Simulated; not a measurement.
# H_i (bond centre, by F) in MgF2 (P4_2/mnm), charge +1, part 2 of 2

How does the lattice of MgF2 (P4_2/mnm) respond to H_i (bond centre, by F) at charge +1, and which states lie at the filling edge? The model is a cell of 72 host atoms with 1 H put in.

Plane-wave PAW DFT, PBEsol; relaxation and single points of a defect supercell at fixed charge in a uniform background.

So far: The structure; Relaxing the atoms, PBEsol.

## 2. Relaxing the atoms, PBEsol (continued)

Level of this step: plane-wave PAW DFT, PBEsol; relaxation of all atoms of a defect supercell at fixed charge in a uniform background; PAW set soft_1.

Relaxation path:

```csv
step,energy less that of the first step (eV),largest force component (eV/Å)
1,0.0000,19.8273
2,-4.1116,12.9797
3,-7.8361,4.5323
4,-9.1963,1.2959
5,-9.5960,1.0026
6,-9.8442,1.1236
7,-10.1227,1.8853
8,-10.3909,1.4339
9,-10.6254,1.0118
10,-10.8238,0.4919
11,-10.9860,0.3860
12,-11.0890,0.0708
13,-11.0894,0.0876
14,-11.0904,0.0105
15,-11.0904,0.0105
```

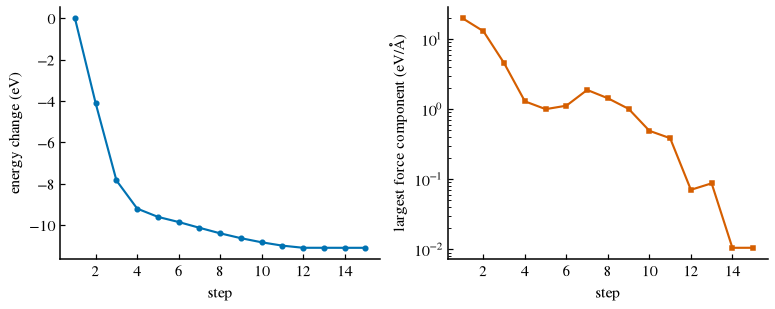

Energy and largest force along the relaxation.

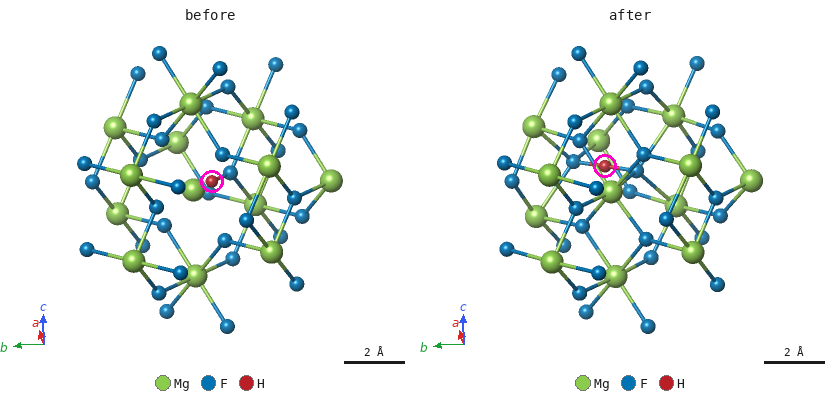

Before and after: the atoms that start within 5 Å of the centre. H73, which moves most, is ringed if it is among them.

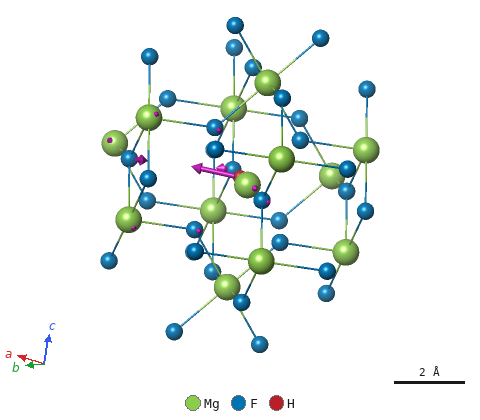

Displacements in the relaxation from the typed sites near the centre, scaled, the mean shift taken out; the longest in the cell stands for 1.74 Å.

The atoms that moved most (Å, from the sites as typed, ahead of the random displacement, the mean shift of all atoms taken out):

```csv
atom,dx,dy,dz,length
H73,1.595,0.692,0.001,1.739
F66,-0.297,-0.431,0.000,0.523
F28,0.254,0.416,0.000,0.487
Mg25,-0.182,0.070,0.000,0.195
Mg61,0.136,-0.087,0.000,0.162
F30,-0.133,0.002,0.000,0.133
F27,-0.114,0.055,0.010,0.127
F33,-0.114,0.055,-0.011,0.127
```

The largest force component ends at 0.0105 eV/Å, within the tolerance of 0.02 eV/Å. The energy fell by 11.09 eV, counted from the randomly displaced start.

Neighbours of H73 at the end:

```csv
atom,distance (Å)
F28,1.169
F66,1.175
F71,2.347
F65,2.348
F33,2.349
F27,2.350
Mg61,2.479
Mg25,2.481
```

Among the atoms that came to bonding distance: F66–H73 1.18 Å (from 3.29).

## 3. Single point

The relaxed structure is kept and the sampling changed to a 2×2×2 shifted mesh. This run also reports how far each state near the gap is spread.

The sampling is now a 2×2×2 shifted mesh.

Contents of qp1.point/input.yaml:

```yaml
crystal:
  checkpoint: "../qp1.relax.run"
  host: checkpoint
total_charge: 1
basis:
  ecutwfc: 420
  xc_grid: 2
hamiltonian:
  xc: pbesol
  pseudopotentials: { kind: paw, paw: { folder: soft_1 }, xc_functional: pbe }
kpoints:
  mp_grid: { grid: [2, 2, 2], shift: [0.5, 0.5, 0.5] }
scf:
  occupations: { method: fermi_dirac, width: 0.01 }
  max_iter: 80
output:
  forces: true
  eigenvalues: true
  charged_corrections:
    epsilon: [2.03, 2.03, 2.06]
    static_epsilon: [5.73, 5.73, 4.84]
    defect_position: [0.32573, 0.67427, 0.5]
  eigenstates: { localisation: true }
  populations: true
  band_densities: [{ bands: [v1, v1] }, { bands: [c1, c1] }]
  write_density: true
  write_potential: true
  volumetric_format: npy
checkpoint:
  read: "../qp1.relax.run"
  write: "../qp1.point.run"
  compress: false
  write_wavefunctions: false
  write_every: 100000
```

On the command line:

```bash
> dft run input.yaml --threads 4 --pin off --max-ram 7536MiB --backend cpu --events-out ev --progress --plain --runs-dir out
```

Numbers of over 12 decimals in the logs are rounded to 6 here.

What it wrote:

```text
[...]
crystal.checkpoint: the structure is that of <dir>, a `relax` run, at its step 15: its result, under pbesol at a charge of 1 e; 73 atoms read, 0 with a starting moment; crystal.structure_sha256 for this input is
[...]
Crystal: 73 atoms, lattice volume = 791.292 Å³
Basis set: ecut = 420 eV, 15483 PW (Γ), exchange–correlation on 128×128×128 points (8 copies of the dense FFT grid, shifted against one another)
Bands: 361, of which v1, the nominal top of the filled ones, is band 288 counted from 1 (287 counted from 0)
Symmetry: 1 space group operations
[...]
k-points: 4 of 8 (time reversal used)
[...]
SCF iter   3: F=-84451.447058 eV  HF=-84451.447058 eV  |F-HF|=1.03e-8  |Δ(HF+E_count)|=   4.97e-7  Δρ=2.23e-6  dr2=1.89e-8  ethr=1.74e-11  ⟨swp⟩=11.0  Hψ=9189  notcnv=0
SCF 1 converged in 3 iterations: F = -84451.447058 eV  dr2 = 1.89e-8
[...]
SCF converged after 3 iterations
Free energy (F): -84451.447058 eV
[...]
Internal energy: -84451.447058 eV  (E = F + TS)
E sigma→0 (E₀):  -84451.447058 eV
Fermi energy:    5.892707 eV
[...]
--- Forces (eV/Å), atoms counted from 1 ---
  atom   1  Mg    -0.00268120     0.00277499     0.00039669
  atom   2  Mg    -0.00352294     0.00176682    -0.00012582
  [... 22 atoms left out ...]
  atom  25  Mg     0.00851505    -0.00450828     0.00074946
  [... 1 atom left out ...]
  atom  27  F      0.00418966     0.00049359     0.00205408
  atom  28  F     -0.00023637    -0.01060160     0.00043486
  atom  29  F     -0.00171474    -0.00086344    -0.00059938
  [... 3 atoms left out ...]
  atom  33  F      0.00420671     0.00093858    -0.00191450
  [... 1 atom left out ...]
  atom  35  F     -0.00100434    -0.00020786     0.00057383
  [... 26 atoms left out ...]
  atom  62  Mg     0.00111173     0.00703454     0.00352839
  [... 3 atoms left out ...]
  atom  66  F      0.00206362     0.00373923     0.00073215
  [... 1 atom left out ...]
  atom  68  Mg     0.00118778     0.00719606    -0.00390019
  [... 4 atoms left out ...]
  atom  73  H     -0.00702646     0.00000113    -0.00169983
  max |Σ_I F_I| component: 1.52e-5 eV/Å
[...]
F Makov-Payne    = n/a  (the rows are of the electrons' constant alone; dft place-levels tells what screens the charge)
[...]
--- Band table (eV) ---
[...]
[... further k-points left out ...]
--- Löwdin populations: 73 sites ---
  site symbol       q [e]
     0     Mg      8.3421
     1     Mg      8.3417
  [... 22 atoms left out ...]
    24     Mg      8.3409
  [... 1 atom left out ...]
    26      F      7.7727
    27      F      7.5760
    28      F      7.7741
  [... 3 atoms left out ...]
    32      F      7.7727
  [... 1 atom left out ...]
    34      F      7.7741
  [... 26 atoms left out ...]
    61     Mg      8.3408
  [... 3 atoms left out ...]
    65      F      7.5787
  [... 1 atom left out ...]
    67     Mg      8.3408
  [... 4 atoms left out ...]
    72      H      0.5663
  spilling = 0.004280 (of n_electrons = 576.000000)
--- Band densities, each state counted as filled ---
  window                                       electrons  max residual (eV)  cut levels
  bands: [v1, v1]                               2.000000             1.1e-9           0
  bands: [c1, c1]                               2.000000             2.6e-4           0
```

Wall time 83 s (4 threads of Arm Neoverse V1, shared host); peak memory 4.9 GiB.

In the SCF lines HF is the Harris–Foulkes energy and dr2 the Hartree energy of the density residual, in eV; the loop may stop once dr2 is under the threshold and the program's other checks hold. Hψ counts applications of the Hamiltonian.

Under PBEsol at a 2×2×2 shifted mesh the largest force component on this structure is 0.01 eV/Å.

States next to the filling edge at the first k-point, on the run's own zero (eigenstates.tsv). The participation number counts the atoms that a state is spread over, of 73; bands count from 0.

```csv
spin,band,energy (eV),occupation,participation,largest share on,share
both,282,1.894,2.00,17.3,F24,0.10
both,283,1.928,2.00,26.2,F3,0.08
both,284,1.976,2.00,24.4,F5,0.09
both,285,1.982,2.00,20.7,F12,0.10
both,286,2.033,2.00,24.5,F39,0.07
both,287,2.187,2.00,33.4,F39,0.06
both,288,9.601,0.00,66.2,F28,0.03
both,289,10.723,0.00,50.7,F28,0.05
both,290,10.903,0.00,57.7,F48,0.03
both,291,10.995,0.00,59.6,F63,0.03
both,292,11.817,0.00,54.6,F28,0.04
```

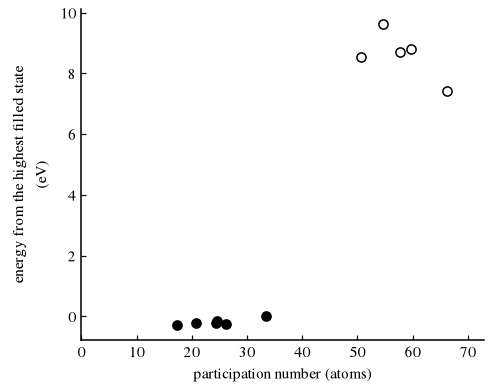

States next to the filling edge at the first k-point: energy against spread. Filled marks are occupied, open marks empty.

Under PBEsol at the first k-point of a 2×2×2 shifted mesh, the highest filled state is spread over 33 of 73 atoms, and the lowest empty one, 7.41 eV above it, is spread over 66 of 73 atoms.

Löwdin populations of the atoms near the centre, and their excess over far atoms of the same element, which can also hold differences between inequivalent host sites (the log counts sites from 0):

```csv
atom,distance from the centre (Å),electrons,excess
F28,1.00,7.576,-0.198
Mg25,1.18,8.341,-0.001
H73,1.73,0.566,-
F35,2.20,7.774,0.000
F29,2.20,7.774,0.000
F33,2.26,7.773,-0.002
F27,2.26,7.773,-0.002
F66,2.79,7.579,-0.196
```

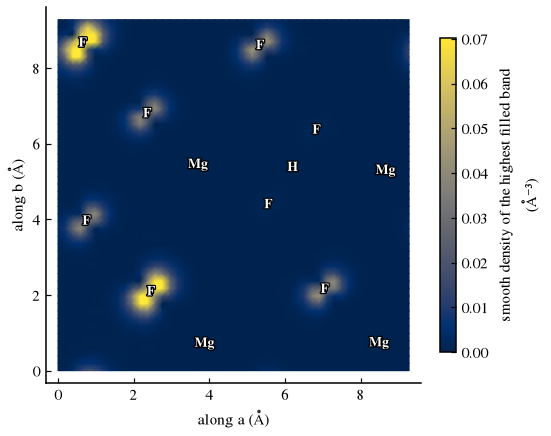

Smooth density of the highest filled band in the ab plane at fractional z = 0.500, through the centre, with atoms of Mg and F and H within 0.45 Å of it.

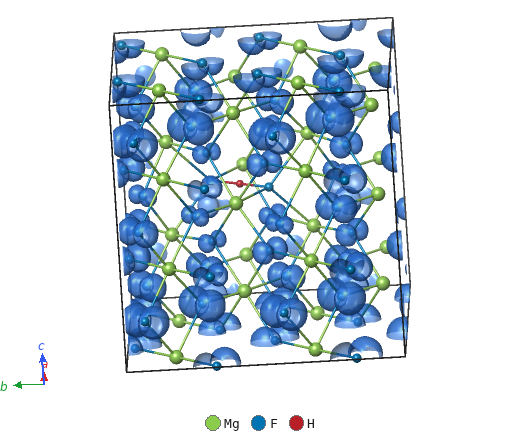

Surface of smooth density of the highest filled band = 0.012 Å⁻³, which holds about 70 % of the integral of its size.

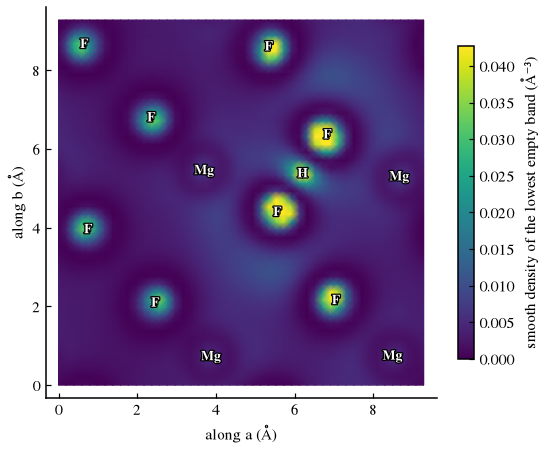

Smooth density of the lowest empty band in the ab plane at fractional z = 0.500, through the centre, with atoms of Mg and F and H within 0.45 Å of it.

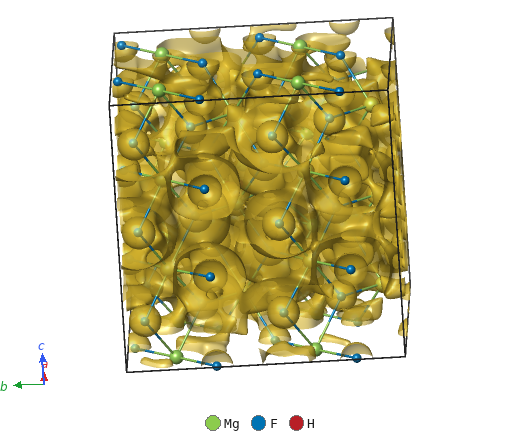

Surface of smooth density of the lowest empty band = 0.0023 Å⁻³, which holds about 70 % of the integral of its size.

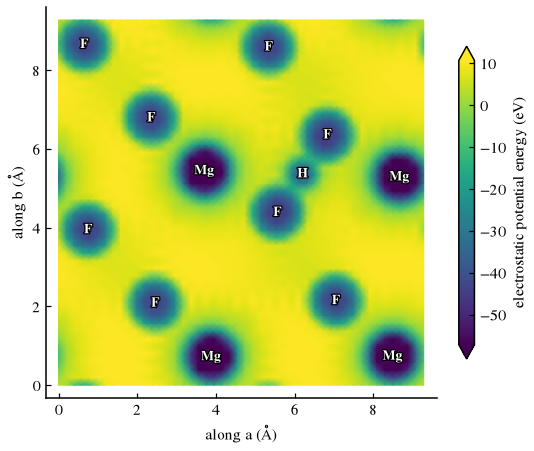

Electrostatic potential energy in the ab plane at fractional z = 0.500, through the centre, with atoms of Mg and F and H within 0.45 Å of it. With pseudopotentials it is smooth inside the atoms' cores, unlike the true potential.

From the caveats of place-levels on the PBEsol run of this state at a 2×2×2 shifted mesh, each cut to its opening words:

- charge +1: it parts from the run at its places by a charge that spreads by about 3.5 Å along one vector (1.6 Å or more is wide), by its potential at epsilon [2.03, 2.03, [...]
- charge +1: its displacements don't fall off away from the defect: farther atoms stand 0.022 Å off the host's places

## 4. What came out

```
charge                                                                 : +1
total moment                                                           : none, the run has no spin polarisation
energy gained in the first finished relaxation of this state as set up : 11.09 eV, from the start as set up
largest displacement from the places given at the start                : 1.74 Å
neighbours of H73                                                      : F 1.17, F 1.18, F 2.35, F 2.35, F 2.35, F 2.35 Å
highest filled state at the first k-point                              : spread over 33 of 73 atoms
lowest empty state at the first k-point                                : 7.41 eV above it, spread over 66 of 73 atoms
```

What this shows: At charge +1 the cell relaxes by 11.09 eV from its start (a figure that depends in part on that start) in its first finished relaxation; after the last one (PBEsol) atoms stand up to 1.74 Å from the places given at the start; at the first k-point the highest filled state is spread over 33 of 73 atoms and the lowest empty one lies 7.41 eV above it. place-levels (PBEsol) holds charge +1 at 0 μB, and puts (+1/0) at 5.45 eV (no change of the lowest state) above the valence top, with a gap of 6.89 eV. The energy fell by 11.090 eV from the randomly displaced start; against the sites as typed, H73 ends farthest off, by 1.74 Å, once the mean shift is taken out. H73 ends 1.73 Å from where it was put, so the defect's name tells the start alone. Against a neutral run at the same places, place-levels reads the difference in charge as wide (3.53 Å where it is widest against the cell, wide from 1.61 Å); the carrier so read can be that of either run. What this leaves open: PBEsol makes the gap too small and tends to spread out bound carriers.

[Logs are printed without paths, hosts, clocks, repeated set-up lines and the standing remarks that a program may print on its own settings, such as how far it seeks lower states.]

[Hosts, paths, dates, database ids (printed as entryN), source tags and the programs' standing remarks are cut or masked in the printed files.]

[A defect's name tells the site on which it was built; relaxed atoms can leave that site.]

[For some hosts the program warned that the k-mesh of the response run may be too coarse for force constants and the static dielectric constant; such warnings are not shown here.]
